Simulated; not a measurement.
**AlCl (aluminium monochloride) at B3LYP/aug-cc-pVTZ**

What is the energy change on altering one bond length of AlCl (aluminium monochloride) at B3LYP/aug-cc-pVTZ? 

The calculation is run with an electronic-structure code.

34 further runs of the same task are left out: 34 set aside as unsound or not needed.

**Experimental background.**

For the free AlCl molecule, ultraviolet absorption in laser-ablated gas cooled by helium puts the A¹Π(v′=0) ← X¹Σ⁺(v=0) Q branch of Al³⁵Cl, a peak of overlapping lines, at 38237.4877 ± 0.0005 cm⁻¹ [1]. Laser-induced fluorescence in a cryogenic buffer-gas beam used the same Q transitions, at a nominal wavelength of 261.5 nm [2]. A Dunham fit to the absorption data, which cover only the 0–0 and 1–1 bands, gives a minimum-to-minimum energy Tₑ of 38253.22 ± 0.02 cm⁻¹ [1]. The Q-branch peak lies about 16 cm⁻¹ below this, chiefly because the zero-point energy is smaller in the A state.

For the A state, the fit gives harmonic frequencies ωₑ of 452.54 ± 0.05 cm⁻¹ (Al³⁵Cl) and 447.19 ± 0.05 cm⁻¹ (Al³⁷Cl) [1]; anharmonicity puts the fundamentals about 11 cm⁻¹ lower. The rotational constants Bₑ are 0.24535 ± 0.00002 and 0.23958 ± 0.00002 cm⁻¹, respectively [1]. The equilibrium bond length is reported as 2.1220 Å [1], but Bₑ implies a bond about 0.002 Å longer, so the third decimal is doubtful.

For the a³Π₁ state, two experimental Tₑ values quoted from earlier work are 24593.84 and 24855.46 cm⁻¹ [1]. Their difference is close to the zero-point energy of the triplet state, so the higher value may refer to its v=0 level, counted from the ground-state minimum, rather than to its own minimum. The same two experiments give a³Π₁–a³Π₀ splittings of 65.84 and 62.36 cm⁻¹, and a³Π₂–a³Π₁ splittings of 64.16 and 64.29 cm⁻¹ [1]; the spread is thus much larger for the lower interval.

Sources

[1] "Spectroscopy on the $A^1\Pi \leftarrow X^1\Sigma^+$ Transition of Buffer-Gas Cooled AlCl" (2021, arXiv:2105.01211)
[2] "Low Duty Cycle Pulsed UV Technique for Spectroscopy of Aluminum Monochloride" (2024, arXiv:2406.03483)

The runs below aren't set against these values.

### 1 The molecule

AlCl has 2 atoms, charge 0, and is taken as a singlet. As SMILES, `[Al][Cl]`. Geometry: the measured bond length.

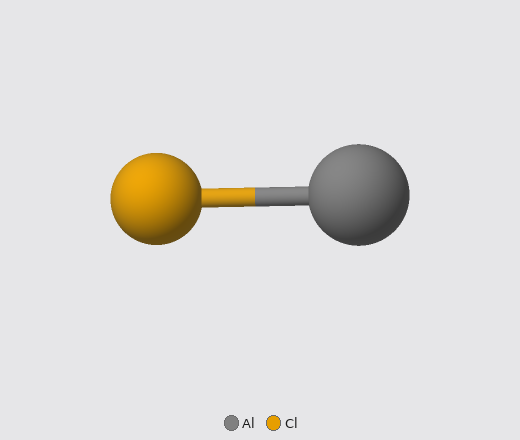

The structure, seen from a chosen angle (aluminium grey, chlorine amber).

### 2 A single-point energy at B3LYP/aug-cc-pVTZ

File in.yaml:

```yaml
crystal:
  periodic: [false, false, false]
  atoms:
    - {symbol: Al, position_ang: [0.000000, 0.000000, 0.000000]}
    - {symbol: Cl, position_ang: [0.000000, 0.000000, 2.130113]}
basis:
  gaussian:
    orbitals: aug-cc-pVTZ
hamiltonian:
  xc: {name: B3LYP}
accuracy: high
output: {orbitals: {seedname: orbitals}}
```

The run is started by

```sh
dft run in.yaml --threads 1 --pin off --max-ram 3480MiB --events-out events.jsonl --progress --plain --runs-dir runs
```

What it wrote:

```text
Warning: RAYON_NUM_THREADS=1 ignored (pool sized by the plan → 1); use --threads N
Functional definition: B3LYP
  name "B3LYP"
  parameter a0 = 0.2
  parameter ax = 0.72
  parameter ac = 0.81
  exchange = (1 - a0 - ax)*slater_x + ax*b88_x + a0*exact_x
  correlation = (1 - ac)*vwn_rpa_c + ac*lyp_c
1311 factors; integrals over basis functions are off by at most 4.0e-9 eV
mean field evaluation 1: about -19121.9423 eV, gradient 1.7e1 eV
mean field evaluation 2: about -19121.2798 eV, gradient 2.4e1 eV
mean field evaluation 4: about -19122.8105 eV, gradient 7.4e-1 eV
mean field evaluation 8: about -19122.8130 eV, gradient 1.3e-2 eV
mean field evaluation 16: about -19122.8130 eV, gradient 5.4e-7 eV
mean field -19122.81299933 eV, -702.7504158171 hartree, gradient 2.7e-8 eV, S^2 0.000000; 0 other end points of the search recorded, 0 dependent functions left out
reference -19122.81302678 eV, -702.7504168261 hartree; 15, 15 occupied and 85, 85 virtual orbitals, 1311 factors
Total energy: -19122.81302678 eV, -702.7504168261 hartree
```

It took 5.1 s on 1 thread of AMD EPYC 7R13 (Zen 3), shared host; peak memory 0.22 GiB.

### 3 The distorted shape, same level

File molecule.yaml:

```yaml
crystal:
  periodic: [false, false, false]
  atoms:
    - {symbol: Al, position_ang: [0.000000, 0.000000, -1.065087]}
    - {symbol: Cl, position_ang: [0.000000, 0.000000, 2.130113]}
basis:
  gaussian: {orbitals: aug-cc-pVTZ}
hamiltonian: {xc: {name: B3LYP}}
accuracy: high
output: {orbitals: {seedname: orbitals}}
```

The run is started by

```sh
dft run molecule.yaml --threads 1 --pin off --max-ram 3480MiB --events-out events.jsonl --progress --plain --runs-dir runs
```

What it wrote:

```text
Warning: RAYON_NUM_THREADS=1 ignored (pool sized by the plan → 1); use --threads N
[... 7 set-up lines as earlier in the session ...]
1301 factors; integrals over basis functions are off by at most 3.5e-9 eV
mean field evaluation 1: about -19118.5746 eV, gradient 2.4e1 eV
mean field evaluation 2: about -18960.5281 eV, gradient 1.4e2 eV
mean field evaluation 4: about -19120.9005 eV, gradient 4.0e0 eV
mean field evaluation 8: about -19120.9716 eV, gradient 1.7e-1 eV
mean field evaluation 16: about -19120.9717 eV, gradient 4.1e-6 eV
mean field -19120.97167264 eV, -702.6827483096 hartree, gradient 1.4e-8 eV, S^2 0.000000; 0 other end points of the search recorded, 0 dependent functions left out
reference -19120.97170220 eV, -702.6827493959 hartree; 15, 15 occupied and 85, 85 virtual orbitals, 1301 factors
Total energy: -19120.97170220 eV, -702.6827493959 hartree
```

It took 4.5 s on 1 thread of AMD EPYC 7R13 (Zen 3), shared host; peak memory 0.22 GiB.

### 4 Results

Level: B3LYP/aug-cc-pVTZ.

```
                                                           quantity          value
                                          first shape: total energy  -702.75042 Eh
                                           first shape: HOMO energy       -6.84 eV
                                           first shape: LUMO energy       -1.84 eV
                                         first shape: HOMO–LUMO gap        5.00 eV
                                      distorted shape: total energy  -702.68275 Eh
                                       distorted shape: HOMO energy       -6.48 eV
                                       distorted shape: LUMO energy       -3.29 eV
                                     distorted shape: HOMO–LUMO gap        3.19 eV
energy change with the Al1–Cl2 bond stretched from 2.130 to 3.195 Å       1.841 eV
```

**Reading.** With the Al1–Cl2 bond stretched from 2.130 to 3.195 Å the energy rises by 1.84 eV (178 kJ/mol). The first shape isn't relaxed at this level, so the change isn't measured from a minimum.
